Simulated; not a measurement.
# Al23CuN24 (charge −1): field-gradient calculation (part 1 of 3)

The run: field-gradient calculation of Al23CuN24 (defect cell, 48 atoms in the cell, total charge −1). Method and program: DFT, PBE, dispersion d4, plane waves, PAW, spin-polarised.

Figures and captions count atoms from 1; the log counts them from 0 in places.

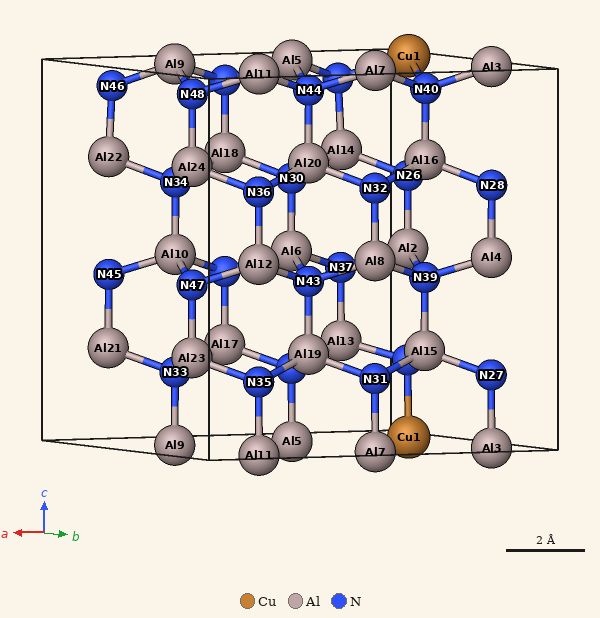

**Figure 1.** The structure (ball-and-stick view of the cell of the calculation, seen at an oblique angle; atoms are numbered from 1 in the order of the input). An atom can appear more than once, as a periodic image. Near neighbours in the periodic cell (some may lie outside the picture): Cu has 4 N at 2.01 to 2.02 Å; Al has 4 N at 1.84 to 1.92 Å; N has 3 Al at 1.84 to 1.87 Å and 1 Cu at 2.01 to 2.02 Å; N has 4 Al at 1.88 to 1.92 Å.

**Input**
```yaml
crystal:
  lattice:
    - [9.339, 0.0, 0.0]
    - [-3.113, 5.391874164, 0.0]
    - [0.0, 0.0, 9.962]
  atoms:
    - { symbol: Cu, position: [0.1076523323, 0.3313248351, 0.0025657913], spin: 1.0 }
    - { symbol: Al, position: [0.1117410229, 0.3338213136, 0.497282193] }
    - { symbol: Al, position: [0.1106078865, 0.8329565513, 0.0001043433] }
    - { symbol: Al, position: [0.1112656733, 0.8333804298, 0.4997416561] }
    - { symbol: Al, position: [0.4421212275, 0.3312862544, -0.0001429579] }
    - { symbol: Al, position: [0.4449980337, 0.3332447734, 0.5000915379] }
    - { symbol: Al, position: [0.4442208625, 0.8342326041, -0.0008641335] }
    - { symbol: Al, position: [0.4453188373, 0.8345015123, 0.5001494822] }
    - { symbol: Al, position: [0.7788159499, 0.3325860533, -0.0010764787] }
    - { symbol: Al, position: [0.7779733351, 0.3338296689, 0.4994848556] }
    - { symbol: Al, position: [0.7771226435, 0.8337344387, -0.0013224132] }
    - { symbol: Al, position: [0.7776487191, 0.8326635698, 0.4994075211] }
    - { symbol: Al, position: [0.2230322659, 0.167175728, 0.250065173] }
    - { symbol: Al, position: [0.2212586663, 0.1658559615, 0.7506457195] }
    - { symbol: Al, position: [0.2233202246, 0.6674405782, 0.2497166945] }
    - { symbol: Al, position: [0.221574295, 0.6664581201, 0.7508101852] }
    - { symbol: Al, position: [0.5567493247, 0.1676101949, 0.2488220817] }
    - { symbol: Al, position: [0.5557457862, 0.1671297259, 0.7517215366] }
    - { symbol: Al, position: [0.5555983335, 0.666669656, 0.2489648715] }
    - { symbol: Al, position: [0.5555320898, 0.6664728482, 0.750801454] }
    - { symbol: Al, position: [0.8902942508, 0.1673510723, 0.2489651039] }
    - { symbol: Al, position: [0.8884770241, 0.1662249512, 0.7499548084] }
    - { symbol: Al, position: [0.8897708685, 0.667326521, 0.2488088379] }
    - { symbol: Al, position: [0.8887679731, 0.6664116029, 0.7499397391] }
    - { symbol: "N", position: [0.1133341212, 0.3349038296, 0.2052249395] }
    - { symbol: "N", position: [0.1110338045, 0.333471777, 0.688641816] }
    - { symbol: "N", position: [0.1116767207, 0.8337288822, 0.1918025042] }
    - { symbol: "N", position: [0.1095591485, 0.8321134687, 0.6889775206] }
    - { symbol: "N", position: [0.4452960469, 0.3334717004, 0.1915235505] }
    - { symbol: "N", position: [0.4448447117, 0.3336164988, 0.690135299] }
    - { symbol: "N", position: [0.445827962, 0.8349220481, 0.1910301576] }
    - { symbol: "N", position: [0.445476715, 0.8342252415, 0.6903942696] }
    - { symbol: "N", position: [0.7787811898, 0.3340653506, 0.1909418837] }
    - { symbol: "N", position: [0.7772668834, 0.334207882, 0.6891942341] }
    - { symbol: "N", position: [0.7777586469, 0.832942725, 0.1907421093] }
    - { symbol: "N", position: [0.7771527792, 0.8313206231, 0.6892136508] }
    - { symbol: "N", position: [0.2236454163, 0.1657666305, 0.4418692491] }
    - { symbol: "N", position: [0.2269480672, 0.1568150199, 0.9378955874] }
    - { symbol: "N", position: [0.2239318231, 0.6698651229, 0.4417558677] }
    - { symbol: "N", position: [0.228593064, 0.6857396903, 0.9379367265] }
    - { symbol: "N", position: [0.5562579649, 0.167321136, 0.4400195362] }
    - { symbol: "N", position: [0.5570645473, 0.1702583545, 0.9419308979] }
    - { symbol: "N", position: [0.5554676261, 0.6664804355, 0.4401644557] }
    - { symbol: "N", position: [0.5533530674, 0.6633183159, 0.9413004537] }
    - { symbol: "N", position: [0.8876044032, 0.1654616054, 0.4411991059] }
    - { symbol: "N", position: [0.8724181206, 0.1533793371, 0.9351817734] }
    - { symbol: "N", position: [0.8890600321, 0.6668103749, 0.4396127655] }
    - { symbol: "N", position: [0.8880395121, 0.666104985, 0.9407198177] }
magnetization:
  spin_polarized: true
total_charge: -1
kpoints:
  mp_grid: { grid: [3, 4, 2] }
scf:
  occupations: { method: fermi_dirac, width: 0.01 }
hamiltonian:
  xc: pbe
  pseudopotentials: { kind: paw }
  dispersion: d4
output:
  forces: true
  stress: true
  populations: true
  efg:
    quadrupole_moments_barn: { Cu: -0.22, Al: 0.1466, "N": 0.02044 }
    contact_densities: true
```

Hardware: 4 threads of Arm Neoverse V2, 24 GiB of memory available, shared host.

Launch command:
```bash
dft run input.yaml --threads 4 --pin off --max-ram 10240MiB --backend cpu --events-out ev --progress --plain --runs-dir out
```

**Output**
```
Engine: dft, aarch64-unknown-linux-gnu
Pseudopotentials: kind: paw
Pseudopotential: Cu, paw, valence charge 19, recommended cutoff 420 eV (normal), Cu.paw
Pseudopotential: Al, paw, valence charge 3, recommended cutoff 420 eV (normal), Al.paw
Pseudopotential: N, paw, valence charge 5, recommended cutoff 420 eV (normal), N.paw
Functional definition: PBE
  parameter kappa = 0.804
  parameter beta = 0.06672455060314922
  exchange = pbe_x(kappa = kappa, mu = beta*pi^2/3)
  correlation = pbe_c(beta = beta)
Crystal: 48 atoms, lattice volume = 501.634 Å³
Basis set: ecut = 420 eV, 9817 PW (Γ), exchange–correlation on 128×90×144 points (8 copies of the dense FFT grid, shifted against one another)
Bands: 153, of which v1, the nominal top of the filled ones, is band 105 counted from 1 (104 counted from 0)
Symmetry: 1 space group operations
Space group: P1 (ITA 1), of the structure as read, at distance tolerance 7.9e-5 Å
Magnetic group: BNS 1.1 (UNI 1), of the structure as read, at distance tolerance 7.9e-5 Å
k-points: 14 of 24 (time reversal used)
Non-local potential: Cu, projectors of the file, l = 0: 3, l = 1: 2, l = 2: 3, l = 3: 1
Non-local potential: Al, projectors of the file, l = 0: 2, l = 1: 2, l = 2: 1
Non-local potential: N, projectors of the file, l = 0: 2, l = 1: 2, l = 2: 1
PAW form: soft (Blöchl's): semilocal exchange-correlation on the pseudo side does not see the compensation charge
PAW one-centre angular grid: Cu, 590 points (default); XC on 64 Gauss nodes
PAW one-centre angular grid: Al, 110 points (default); XC on 64 Gauss nodes
PAW one-centre angular grid: N, 110 points (default); XC on 64 Gauss nodes
Initial density: superposition of atomic densities (chi_scale 0.1, normalization cell, long waves kept (reshape's long-wave potential 0.38 eV rms))
Starting moments: Σ|m| = 1 μB on 1 of 48 sites
Initial wavefunctions: pseudopotential atomic-orbital guess
Functional: x = pbe(κ = 0.804, μ = 0.2195149727645171), c = pbe(β = 0.06672455060314922)
SCF iter   1: F=—  HF=-28300.463139 eV  |F-HF|=—  |Δ(HF+E_count)|=         —  Δρ=6.63e-2 (↑6.63e-2 ↓6.54e-2)  dr2=1.05e2  dr2_m=2.97e-1  M=1.000 μB ∫|m|=1.011 μB  β_m=0.30  ethr=3.10e-3  ⟨swp⟩=6.1  Hψ=17637  notcnv=0  defer=515
preconditioner: auto → Resta (q_TF=auto, 2.358 Å⁻¹)  ε∞=3.8  [insulator: Δε(μ)=0.057 eV  Ē_g=13.949 eV  σ=0.010 eV  W_gap=0.87  n_scr=106 (ndim 8)  ℏωp=23.5 eV  f_vac=0.000  D(μ)=2.82/eV (n_scr^D=8)  ε∞_Penn≈3.8]
spin=Collinear: Resta preconditioning applied to the charge; magnetization (m = ρ↑ − ρ↓) channel mixes plain (no charge-response kernel on spin).
SCF iter   2: F=—  HF=-28276.974235 eV  |F-HF|=—  |Δ(HF+E_count)|=    2.35e1  Δρ=3.32e-2 (↑3.29e-2 ↓3.32e-2)  dr2=2.58e1  dr2_m=3.23e-1  M=1.000 μB ∫|m|=1.010 μB  β_m=0.30  ethr=3.10e-3  ⟨swp⟩=2.6  Hψ=8005  notcnv=0  defer=1144
spin-set hold released at iteration 2 (site moments show no strong build): the magnetisation degrees of freedom join the quasi-Newton model from the next iteration; the mixer history was kept
SCF iter   3: F=—  HF=-28270.511667 eV  |F-HF|=—  |Δ(HF+E_count)|=    6.46e0  Δρ=1.85e-2 (↑1.85e-2 ↓1.69e-2)  dr2=3.02e0  dr2_m=1.26e-1  M=1.000 μB ∫|m|=1.011 μB  β_m=0.30  ethr=3.10e-3  ⟨swp⟩=3.8  Hψ=7680  notcnv=0  defer=1154
SCF iter   4: F=—  HF=-28270.260991 eV  |F-HF|=—  |Δ(HF+E_count)|=   2.51e-1  Δρ=1.40e-2 (↑6.75e-3 ↓1.40e-2)  dr2=9.20e-1  dr2_m=2.16e-1  M=0.999 μB ∫|m|=1.012 μB  β_m=0.28  ethr=1.44e-3  ⟨swp⟩=2.2  Hψ=5799  notcnv=0  defer=1150
SCF iter   5: F=—  HF=-28270.198303 eV  |F-HF|=—  |Δ(HF+E_count)|=   6.27e-2  Δρ=3.96e-3 (↑3.96e-3 ↓2.89e-3)  dr2=4.07e-2  dr2_m=4.12e-2  M=1.000 μB ∫|m|=1.021 μB  β_m=0.64  ethr=4.40e-4  ⟨swp⟩=2.3  Hψ=4630  notcnv=0  defer=1149
SCF iter   6: F=—  HF=-28270.226410 eV  |F-HF|=—  |Δ(HF+E_count)|=   2.81e-2  Δρ=2.49e-3 (↑1.27e-3 ↓2.49e-3)  dr2=1.50e-2  dr2_m=1.28e-2  M=1.000 μB ∫|m|=1.029 μB  β_m=0.82  ethr=1.95e-5  ⟨swp⟩=2.1  Hψ=6604  notcnv=0  defer=1149
SCF iter   7: F=—  HF=-28270.235972 eV  |F-HF|=—  |Δ(HF+E_count)|=   9.56e-3  Δρ=1.81e-3 (↑7.20e-4 ↓1.81e-3)  dr2=2.65e-2  dr2_m=2.01e-3  M=1.000 μB ∫|m|=1.041 μB  β_m=0.67  ethr=7.17e-6  ⟨swp⟩=3.0  Hψ=6122  notcnv=0  defer=1149
SCF iter   8: F=—  HF=-28270.232126 eV  |F-HF|=—  |Δ(HF+E_count)|=   3.85e-3  Δρ=6.72e-4 (↑2.25e-4 ↓6.72e-4)  dr2=2.94e-3  dr2_m=3.05e-4  M=1.000 μB ∫|m|=1.040 μB  β_m=0.74  ethr=7.17e-6  ⟨swp⟩=2.4  Hψ=5973  notcnv=0  defer=1149
SCF iter   9: F=—  HF=-28270.231907 eV  |F-HF|=—  |Δ(HF+E_count)|=   2.19e-4  Δρ=1.16e-4 (↑8.66e-5 ↓1.16e-4)  dr2=1.80e-4  dr2_m=7.90e-6  M=1.000 μB ∫|m|=1.043 μB  β_m=0.63  ethr=1.41e-6  ⟨swp⟩=2.0  Hψ=4505  notcnv=0  defer=1149
SCF iter  10: F=—  HF=-28270.231882 eV  |F-HF|=—  |Δ(HF+E_count)|=   2.46e-5  Δρ=7.24e-5 (↑2.58e-5 ↓7.24e-5)  dr2=3.17e-5  dr2_m=3.90e-6  M=1.000 μB ∫|m|=1.043 μB  β_m=0.81  ethr=8.63e-8  ⟨swp⟩=2.0  Hψ=5504  notcnv=0  defer=1149
SCF iter  11: F=—  HF=-28270.229315 eV  |F-HF|=—  |Δ(HF+E_count)|=   2.57e-3  Δρ=4.27e-5 (↑1.85e-5 ↓4.27e-5)  dr2=1.26e-5  dr2_m=1.06e-6  M=1.000 μB ∫|m|=1.043 μB  β_m=0.73  ethr=1.52e-8  ⟨swp⟩=2.0  Hψ=6536  notcnv=0  defer=1149
SCF iter  12: F=—  HF=-28270.229313 eV  |F-HF|=—  |Δ(HF+E_count)|=   1.51e-6  Δρ=1.59e-5 (↑7.44e-6 ↓1.59e-5)  dr2=2.07e-6  dr2_m=1.15e-7  M=1.000 μB ∫|m|=1.043 μB  β_m=0.71  ethr=6.02e-9  ⟨swp⟩=2.0  Hψ=6071  notcnv=0  defer=1149
SCF iter  13: F=—  HF=-28270.229313 eV  |F-HF|=—  |Δ(HF+E_count)|=   6.11e-8  Δρ=8.64e-6 (↑4.04e-6 ↓8.64e-6)  dr2=6.01e-7  dr2_m=3.36e-8  M=1.000 μB ∫|m|=1.044 μB  β_m=0.64  ethr=9.92e-10  ⟨swp⟩=2.2  Hψ=4314  notcnv=0  defer=1149
SCF iter  14: F=-28270.229313 eV  HF=-28270.229313 eV  |F-HF|=6.91e-9  |Δ(HF+E_count)|=   5.90e-8  Δρ=1.43e-6 (↑1.10e-6 ↓1.43e-6)  dr2=2.12e-8  dr2_m=1.32e-9  M=1.000 μB ∫|m|=1.044 μB  ethr=4.78e-11  ⟨swp⟩=14.6  Hψ=27097  notcnv=0
SCF 1 converged in 14 iterations: F = -28270.229313 eV  dr2 = 2.12e-8
  greatest PAW one-centre occupation: 1.000 electrons in one spin orbital (limit 2), on the Cu atom at site 0 (counted from 0), in its partial waves of l = 0
```

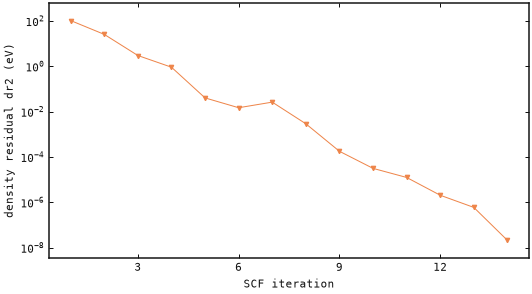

**Figure 2.** Convergence of the self-consistent field: density residual dr2 against the SCF iteration. The residual falls almost steadily, with no more than small rises.

```
SCF converged after 14 iterations
Magnetization: 1.0000 μB (105.0000 up, 104.0000 down)
Absolute magnetization: 1.0442 μB (∫|ρ↑−ρ↓|, with the PAW one-centre terms)
Spin contamination: 0.0017 ħ² per cell (⟨S²⟩ above its minimum at these occupations)
Per-site moments (μB) at R_I (Å): [(0.4509893037572974, 0.8298557952408614), (0.00017820601407229984, 0.7810472182798861), (0.0006671310959199529, 0.7650092126849017), (4.950513776218623e-6, 0.7766100411076476), (0.00014959028046467558, 0.7624253732000292), (0.00010894360891673881, 0.7762806732855236), (5.926236354851144e-5, 0.7628307203649208), (0.00010229362842680097, 0.7766063588588), (0.0006866411915933966, 0.7592199147359959), (0.00013420524702295223, 0.7780308226097179), (0.000631591765871433, 0.7585468167254044), (0.00012452543670022815, 0.7778906610871921), (0.00026655601684650785, 0.7616654102426155), (0.000606255625144761, 0.7704630818008794), (0.00020783440995913893, 0.761880936574429), (0.0006093737812862581, 0.7701620666563025), (-5.589459897518108e-5, 0.7771242650439237), (-5.875360848144706e-6, 0.7816637799490831), (5.776274370587576e-6, 0.7777710834221426), (1.891991836403264e-5, 0.7807937199838323), (0.0005244242734758959, 0.7655118493840128), (0.0006046377465742903, 0.7630437897399549), (-3.0687302836650227e-6, 0.7765056301405991), (1.5254167924806876e-5, 0.7780418186580528), (0.07548270075841042, 0.7616654102426155), (0.004412310655602969, 0.7831498702057393), (-0.0010929479151404956, 0.7765056301405991), (0.0008082412982864433, 0.7776525109230306), (-0.00013168651132709633, 0.7772576831337923), (0.0018762691753496366, 0.7809527464803941), (-7.252089235673175e-5, 0.7771242650439237), (0.0017542279250625582, 0.7807937199838323), (-0.0002256763407618342, 0.7779967889868885), (0.0016216956726040229, 0.7795845426987772), (-0.00017720203242690833, 0.7788365960669393), (0.0014428899944684758, 0.7799808152800634), (0.00398232884145192, 0.7762806732855236), (0.11760356001401143, 0.7624253732000292), (0.003967183958720496, 0.7766063588588), (0.10723241308071317, 0.7628307203649208), (0.0002789148219905541, 0.7790103469858694), (0.005611560533621244, 0.7760648811367864), (0.0005050081937836877, 0.7802010225282122), (0.0021626956110611644, 0.7767056405738815), (0.00657059738687779, 0.7778906610871921), (0.027745057796265443, 0.7585468167254044), (-1.8479769724938454e-5, 0.7802757801405006), (-0.0003703596689618568, 0.779437642800084)]
Free energy (F): -28270.229313 eV
Harris-Foulkes:  -28270.229313 eV  (|F-HF|=6.91e-9)
Internal energy: -28270.228977 eV  (E = F + TS)
E sigma→0 (E₀):  -28270.229145 eV
Entropy (-TS):   -0.000336 eV (-0.007 meV/atom)
Fermi energy:    8.639854 eV
--- Per-component energies (eV) ---
  E_band       = -115.961704
  E_kinetic    = 4114.122146
  E_local      = -12372.041786  (includes V_loc(G=0)·N_el)
  E_nonlocal   = 1714.026190
  E_hartree    = 5059.421394
  E_xc         = -2501.969560
  E_vxc        = -2688.130015  (∫ρ·V_xc dr)
  E_paw        = -15478.284766  (= ΣΔE_a)
  E_vpaw       = -1002.773769  (= ΣTr[D̂ρ^β])
  E_aug_tail   = 0.002661  (compensation charges beyond the density's cutoff)
  E_ewald      = -8790.565665
  E_disp       = -14.939591  (pairwise vdW)
  E_smearing   = -0.000336  (= −TS)
  E_closure    = -0.000000  (closes the sum)
  E_deformation_potential = -17.201426  (in the stress; not in F)
  Σ components = -28270.229313   (vs F -28270.229313, Δ=0.00e0)
```

The run behind this (48 atoms in its input) took 2.3 min of wall time on 4 threads of Arm Neoverse V2. The machine was shared, and the program was a development build.
